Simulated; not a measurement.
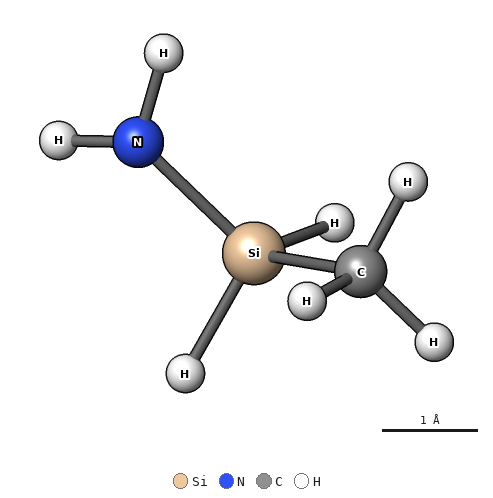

**Figure 1.** The input geometry (ball-and-stick view, seen at a tilt).

## Nudged elastic band, with input and output: CH$_{7}$NSi

CH$_{7}$NSi, computed with RKS PBE0-D4/def2-SVP.

**Input file**
```yaml
crystal:
  periodic: [false, false, false]
  atoms:
    - {symbol: Si, position_ang: [-0.451622, 0.144398, 0.474793]}
    - {symbol: N, position_ang: [0.741775, 1.387850, 0.419915]}
    - {symbol: C, position_ang: [0.001367, -1.208050, -0.725820]}
    - {symbol: H, position_ang: [0.979366, -1.630536, -0.486322]}
    - {symbol: H, position_ang: [-1.841274, 0.597897, 0.152874]}
    - {symbol: H, position_ang: [-0.469117, -0.349768, 1.878759]}
    - {symbol: H, position_ang: [0.936856, 1.854970, -0.451643]}
    - {symbol: H, position_ang: [0.806152, 2.037893, 1.186956]}
    - {symbol: H, position_ang: [-0.740370, -2.010360, -0.700208]}
    - {symbol: H, position_ang: [0.036967, -0.824394, -1.749203]}
basis:
  gaussian: {orbitals: def2-SVP}
hamiltonian: {xc: pbe0, dispersion: d4}
neb:
  images: 5
  climbing: true
  max_iterations: 40
  initial_path: idpp
  final_atoms:
    - {symbol: Si, position_ang: [-0.786579, -0.125380, 0.219136]}
    - {symbol: N, position_ang: [0.909979, 1.110328, 0.277991]}
    - {symbol: C, position_ang: [-0.484572, -1.552774, -0.677066]}
    - {symbol: H, position_ang: [1.570779, 0.569182, -0.274681]}
    - {symbol: H, position_ang: [-1.620214, 0.969142, -0.349895]}
    - {symbol: H, position_ang: [-0.867878, -0.161485, 1.705326]}
    - {symbol: H, position_ang: [0.782636, 2.018839, -0.159624]}
    - {symbol: H, position_ang: [1.295371, 1.246191, 1.208615]}
    - {symbol: H, position_ang: [-0.119104, -2.459069, -0.208574]}
    - {symbol: H, position_ang: [-0.680319, -1.615072, -1.741127]}
```

Machine: 2 threads of Arm Neoverse V2, 23 GiB of memory available, shared host.

Command:
```bash
dft run in.yaml --threads 2 --pin off --events-out ev --progress --plain --max-ram 4352MiB
```

**The program's output**
```
Functional definition: PBE0
  name "PBE0"
  cite "Adamo & Barone, J. Chem. Phys. 110, 6158 (1999) doi:10.1063/1.478522"
  cite "Perdew, Burke & Ernzerhof, Phys. Rev. Lett. 77, 3865 (1996) doi:10.1103/PhysRevLett.77.3865"
  parent pbe
  parameter a = 0.25
  parameter kappa = 0.804
  parameter beta = 0.06672455060314922
  exchange = (1 - a)*pbe_x(kappa = kappa, mu = beta*pi^2/3) + a*exact_x
  correlation = pbe_c(beta = beta)
878 factors; integrals over basis functions are off by at most 4.4e-4 eV
mean field evaluation 1: about -10500.8753 eV, gradient 6.0e1 eV
mean field evaluation 2: about -10495.8309 eV, gradient 7.4e1 eV
mean field evaluation 4: about -10508.6201 eV, gradient 3.1e0 eV
mean field evaluation 8: about -10508.6503 eV, gradient 4.8e-2 eV
mean field -10508.65026137 eV, -386.1857740864 hartree, gradient 1.5e-5 eV, S^2 0.000000; 0 other end points of the search recorded, 0 dependent functions left out
the calculation of the forces begins
reference -10508.65028806 eV, -386.1857750672 hartree; 17, 17 occupied and 64, 64 virtual orbitals, 878 factors
878 factors; integrals over basis functions are off by at most 9.4e-4 eV
mean field evaluation 16: about -10496.8807 eV, gradient 6.2e1 eV
mean field -10506.29642810 eV, -386.0992723091 hartree, gradient 6.8e-5 eV, S^2 0.000000; 0 other end points of the search recorded, 0 dependent functions left out
[... from here on the field's lines of each further geometry are left out, up to the last ...]
WARN: NEB end point (image 0): max|allowed force component| = 2.687e-1 eV/Å (the criterion of neb.relax_end_points is 1.000e-2). That is over neb.f_tol: it is no minimum, so the barrier can be far off. Relax it first
WARN: NEB end point (image 6): max|allowed force component| = 3.533e-1 eV/Å (the criterion of neb.relax_end_points is 1.000e-2). That is over neb.f_tol: it is no minimum, so the barrier can be far off. Relax it first
NEB iter   1: max|band force component| = 3.657e0 eV/Å  barrier→ = 4.5497 eV  barrier← = 2.1974 eV  Δτ_max = 0.2000 Å  (167 SCF iters)
NEB iter   2: max|band force component| = 3.356e0 eV/Å  barrier→ = 3.4537 eV  barrier← = 1.1014 eV  Δτ_max = 0.2000 Å  (138 SCF iters)
NEB iter   3: max|band force component| = 9.395e0 eV/Å  barrier→ = 3.2693 eV  barrier← = 0.9170 eV  Δτ_max = 0.1021 Å  (130 SCF iters)
NEB iter   4: max|band force component| = 3.316e0 eV/Å  barrier→ = 2.7424 eV  barrier← = 0.3902 eV  Δτ_max = 0.2000 Å  (123 SCF iters)
NEB iter   5: max|band force component| = 8.381e-1 eV/Å  barrier→ = 2.6691 eV  barrier← = 0.3168 eV  Δτ_max = 0.1998 Å  (125 SCF iters)
NEB iter   6: max|band force component| = 2.812e0 eV/Å  barrier→ = 2.6281 eV  barrier← = 0.2759 eV  Δτ_max = 0.1001 Å  (126 SCF iters)
NEB iter   7: max|band force component| = 6.606e-1 eV/Å  barrier→ = 2.4396 eV  barrier← = 0.0873 eV  Δτ_max = 0.1528 Å  (120 SCF iters)
NEB iter   8: max|band force component| = 3.090e-1 eV/Å  barrier→ = 2.4328 eV  barrier← = 0.0805 eV  CI = image 5  Δτ_max = 0.1961 Å  (114 SCF iters)
NEB iter   9: max|band force component| = 4.082e-1 eV/Å  barrier→ = 2.5606 eV  barrier← = 0.2083 eV  CI = image 5  Δτ_max = 0.1003 Å  (128 SCF iters)
NEB iter  10: max|band force component| = 5.031e-1 eV/Å  barrier→ = 2.5797 eV  barrier← = 0.2274 eV  CI = image 5  Δτ_max = 0.0986 Å  (118 SCF iters)
NEB iter  11: max|band force component| = 4.738e-1 eV/Å  barrier→ = 2.6400 eV  barrier← = 0.2877 eV  CI = image 5  Δτ_max = 0.1002 Å  (123 SCF iters)
NEB iter  12: max|band force component| = 5.664e-1 eV/Å  barrier→ = 2.6932 eV  barrier← = 0.3409 eV  CI = image 5  Δτ_max = 0.0499 Å  (125 SCF iters)
NEB iter  13: max|band force component| = 2.635e-1 eV/Å  barrier→ = 2.6718 eV  barrier← = 0.3195 eV  CI = image 5  Δτ_max = 0.0994 Å  (115 SCF iters)
NEB iter  14: max|band force component| = 1.477e-1 eV/Å  barrier→ = 2.6636 eV  barrier← = 0.3113 eV  CI = image 5  Δτ_max = 0.1005 Å  (120 SCF iters)
NEB iter  15: max|band force component| = 1.715e-1 eV/Å  barrier→ = 2.6610 eV  barrier← = 0.3087 eV  CI = image 5  Δτ_max = 0.0501 Å  (117 SCF iters)
NEB iter  16: max|band force component| = 1.142e-1 eV/Å  barrier→ = 2.6602 eV  barrier← = 0.3079 eV  CI = image 5  Δτ_max = 0.0500 Å  (113 SCF iters)
NEB iter  17: max|band force component| = 9.133e-2 eV/Å  barrier→ = 2.6598 eV  barrier← = 0.3075 eV  CI = image 5  Δτ_max = 0.0499 Å  (110 SCF iters)
NEB iter  18: max|band force component| = 5.875e-2 eV/Å  barrier→ = 2.6590 eV  barrier← = 0.3067 eV  CI = image 5  Δτ_max = 0.0500 Å  (115 SCF iters)
NEB iter  19: max|band force component| = 7.011e-2 eV/Å  barrier→ = 2.6587 eV  barrier← = 0.3064 eV  CI = image 5  Δτ_max = 0.0250 Å  (116 SCF iters)
the calculation of the forces begins
reference -10506.23325744 eV, -386.0969508302 hartree; 17, 17 occupied and 64, 64 virtual orbitals, 879 factors
these checks for a lower state are left out or cut short: stability, starts, cluster_reference, orbital_swaps, neighbouring_geometries, increment
879 factors; integrals over basis functions are off by at most 9.2e-4 eV
mean field -10506.00470535 eV, -386.0885516959 hartree, gradient 1.8e-6 eV, S^2 0.000000; 0 other end points of the search recorded, 0 dependent functions left out
the calculation of the forces begins
reference -10506.00473076 eV, -386.0885526296 hartree; 17, 17 occupied and 64, 64 virtual orbitals, 879 factors
NEB iter  20: max|band force component| = 2.240e-2 eV/Å  barrier→ = 2.6586 eV  barrier← = 0.3063 eV  CI = image 5  CI's point: of a kind that is not told: the force calls were inconclusive, a negative curvature could not be distinguished from the path's own, the only one lies far off the path, or fixed occupations may fill a level only in part  Δτ_max = 0.0000 Å  (925 SCF iters)
```

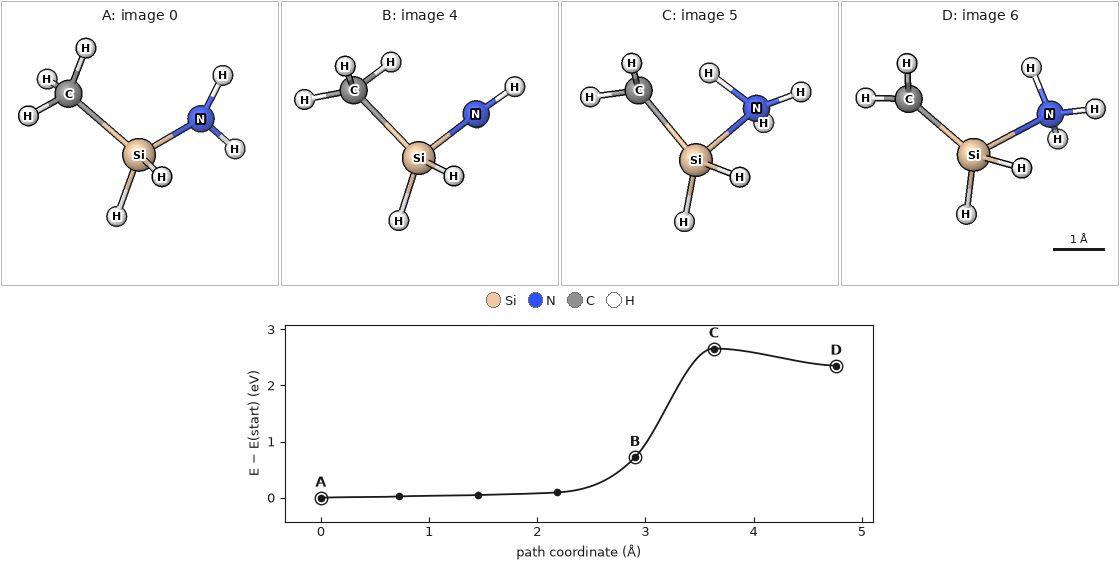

**Figure 2.** Images of the last band (counted from 0; ball-and-stick, seen at a tilt) above the energy along the path; the line is a cubic interpolation that uses the forces. The highest image is number 5, 2.659 eV above the start and 0.306 eV above the end (the climbing image); the end lies 2.352 eV above the start. The path is 4.77 Å long. The band converged in 20 iterations. The end points carry forces over 0.1 eV/Å, so they aren't fully relaxed minima and the barriers are approximate.

```
Total energy: -10506.12138633 eV, -386.0928396426 hartree
Atom 0 at    -0.812054     0.161432     0.322292 Å, force    -0.016098    -0.002785    -0.002709 eV/Å
Atom 1 at     1.000928     0.820361     0.287958 Å, force    -0.002618    -0.011516     0.010329 eV/Å
Atom 2 at    -0.314181    -1.200887    -0.725624 Å, force    -0.000678    -0.001505    -0.000680 eV/Å
Atom 3 at     1.009940    -0.165726    -0.371567 Å, force     0.003259     0.007646    -0.007758 eV/Å
Atom 4 at    -1.579006     1.340856    -0.188150 Å, force     0.002973    -0.000915    -0.002187 eV/Å
Atom 5 at    -1.057100    -0.002253     1.789209 Å, force     0.006565     0.003031     0.002535 eV/Å
Atom 6 at     1.209369     1.687181    -0.212134 Å, force    -0.001262     0.002473    -0.007017 eV/Å
Atom 7 at     1.561546     0.780038     1.141719 Å, force     0.004789    -0.000454     0.005301 eV/Å
Atom 8 at    -0.323955    -2.208870    -0.286686 Å, force    -0.000315     0.002812     0.001201 eV/Å
Atom 9 at    -0.695387    -1.212233    -1.756916 Å, force     0.003384     0.001213     0.000986 eV/Å
Dipole moment:     0.409293     0.564099     0.270851 e Å
```

**The last band as extended XYZ (Å, eV, eV/Å)**
```
10
Properties=species:S:1:pos:R:3:forces:R:3 image=0 energy=-10508.77994
Si   -0.4516    0.1444    0.4748   -0.0991  -0.0411   0.0188
N     0.7418    1.3879    0.4199    0.1668  -0.0983   0.0246
C     0.0014   -1.2081   -0.7258   -0.0525   0.0745   0.0893
H     0.9794   -1.6305   -0.4863    0.2667  -0.1064   0.0634
H    -1.8413    0.5979    0.1529   -0.1690   0.0178  -0.0293
H    -0.4691   -0.3498    1.8788   -0.0150  -0.0661   0.1353
H     0.9369    1.8550   -0.4516    0.0632   0.1407  -0.2515
H     0.8062    2.0379    1.1870    0.0224   0.1962   0.2190
H    -0.7404   -2.0104   -0.7002   -0.1926  -0.2151  -0.0010
H     0.0370   -0.8244   -1.7492    0.0092   0.0979  -0.2687
10
Properties=species:S:1:pos:R:3:forces:R:3 image=1 energy=-10508.75737
Si   -0.4813    0.1992    0.4000    0.0003  -0.0111   0.0059
N     0.7771    1.3866    0.4480    0.0134  -0.0214  -0.0052
C    -0.0579   -1.2309   -0.7409    0.0043   0.0030  -0.0072
H     0.9977   -1.5130   -0.6049   -0.0087  -0.0265   0.0106
H    -1.8067    0.7625   -0.0313    0.0031  -0.0052   0.0102
H    -0.6225   -0.2916    1.8068    0.0236  -0.0032   0.0046
H     0.9311    2.0643   -0.2871   -0.0001   0.0038  -0.0097
H     1.1527    1.6987    1.3333   -0.0256   0.0441   0.0117
H    -0.6837   -2.1110   -0.5248   -0.0285   0.0072  -0.0158
H    -0.2064   -0.9648   -1.7991    0.0181   0.0092  -0.0051
10
Properties=species:S:1:pos:R:3:forces:R:3 image=2 energy=-10508.73213
Si   -0.5398    0.2548    0.3973    0.0271   0.0003   0.0081
N     0.6809    1.4733    0.6034   -0.0135  -0.0140  -0.0130
C    -0.0794   -1.1871   -0.7325    0.0002  -0.0052  -0.0066
H     1.0127   -1.3318   -0.7357    0.0029  -0.0319   0.0206
H    -1.7658    0.9199   -0.1460   -0.0023  -0.0077   0.0087
H    -0.8245   -0.2764    1.7666    0.0097   0.0007   0.0094
H     0.9845    2.0243   -0.1920   -0.0125   0.0165   0.0069
H     1.4695    1.2619    1.2053    0.0011   0.0207  -0.0079
H    -0.5406   -2.1285   -0.3946   -0.0376   0.0047  -0.0127
H    -0.3973   -1.0104   -1.7716    0.0249   0.0159  -0.0134
10
Properties=species:S:1:pos:R:3:forces:R:3 image=3 energy=-10508.68683
Si   -0.5782    0.2915    0.3844    0.0437   0.0113  -0.0225
N     0.7563    1.3669    0.6678   -0.0256   0.0676   0.0526
C    -0.1237   -1.1623   -0.7369    0.0080  -0.0045   0.0024
H     0.9466   -1.0454   -0.9694    0.0181  -0.1025  -0.0692
H    -1.6688    1.1046   -0.2394    0.0009  -0.0199  -0.0026
H    -1.0321   -0.2083    1.7199    0.0041  -0.0115  -0.0148
H     1.0957    1.9291   -0.1053    0.0037   0.0231   0.0194
H     1.5362    1.0339    1.2244    0.0025   0.0259   0.0134
H    -0.2574   -2.1430   -0.2557   -0.0291   0.0032   0.0086
H    -0.6745   -1.1672   -1.6897   -0.0262   0.0074   0.0127
10
Properties=species:S:1:pos:R:3:forces:R:3 image=4 energy=-10508.05510
Si   -0.6847    0.2674    0.3850    0.3884   0.4254   0.1647
N     0.8848    1.0461    0.4508   -0.2809   0.5718   0.4936
C    -0.1893   -1.1477   -0.7282    0.2415   0.1657   0.0326
H     0.8284   -0.6397   -0.6737   -0.5425  -1.5556  -0.8951
H    -1.6584    1.2519   -0.1778   -0.0879  -0.0991  -0.0469
H    -1.0744   -0.0963    1.7815   -0.0777  -0.0919  -0.0375
H     1.1593    1.7914   -0.1716    0.0389   0.1712   0.0676
H     1.5549    0.8662    1.1836    0.0626   0.1432   0.1092
H    -0.2045   -2.1655   -0.3052    0.1245   0.1525   0.0326
H    -0.6161   -1.1739   -1.7442    0.1331   0.1168   0.0792
10
Properties=species:S:1:pos:R:3:forces:R:3 image=5 energy=-10506.12136
Si   -0.8121    0.1614    0.3223   -0.0161  -0.0028  -0.0027
N     1.0009    0.8204    0.2880   -0.0026  -0.0115   0.0103
C    -0.3142   -1.2009   -0.7256   -0.0007  -0.0015  -0.0007
H     1.0099   -0.1657   -0.3716    0.0033   0.0076  -0.0078
H    -1.5790    1.3409   -0.1882    0.0030  -0.0009  -0.0022
H    -1.0571   -0.0023    1.7892    0.0066   0.0030   0.0025
H     1.2094    1.6872   -0.2121   -0.0013   0.0025  -0.0070
H     1.5615    0.7800    1.1417    0.0048  -0.0005   0.0053
H    -0.3240   -2.2089   -0.2867   -0.0003   0.0028   0.0012
H    -0.6954   -1.2122   -1.7569    0.0034   0.0012   0.0010
10
Properties=species:S:1:pos:R:3:forces:R:3 image=6 energy=-10506.42764
Si   -0.7904    0.0531    0.2344   -0.2096  -0.0655   0.0134
N     1.1405    0.8777    0.2590   -0.1282   0.0160   0.0413
C    -0.8325   -1.4029   -0.6657    0.0220   0.0972   0.0558
H     1.6528    0.2042   -0.3056    0.1580  -0.1518  -0.1383
H    -1.3686    1.3082   -0.3198   -0.0442   0.1456  -0.0475
H    -0.8493    0.0315    1.7219    0.0067   0.0168   0.1584
H     1.2113    1.7930   -0.1771    0.0647   0.2362  -0.1126
H     1.5642    0.9210    1.1819    0.1514   0.0204   0.2217
H    -0.6703   -2.3694   -0.2032    0.0552  -0.3182   0.1611
H    -1.0575   -1.4165   -1.7257   -0.0760   0.0034  -0.3533
```

**Key numbers**

```csv
quantity,value
outcome,converged
"highest image above the start",2.659 eV
"highest image above the end",0.306 eV
dipole moment (one image of the band),3.59 D
wall time,2.4 min (CPU time 4.5 min)
peak memory,0.42 GiB
```
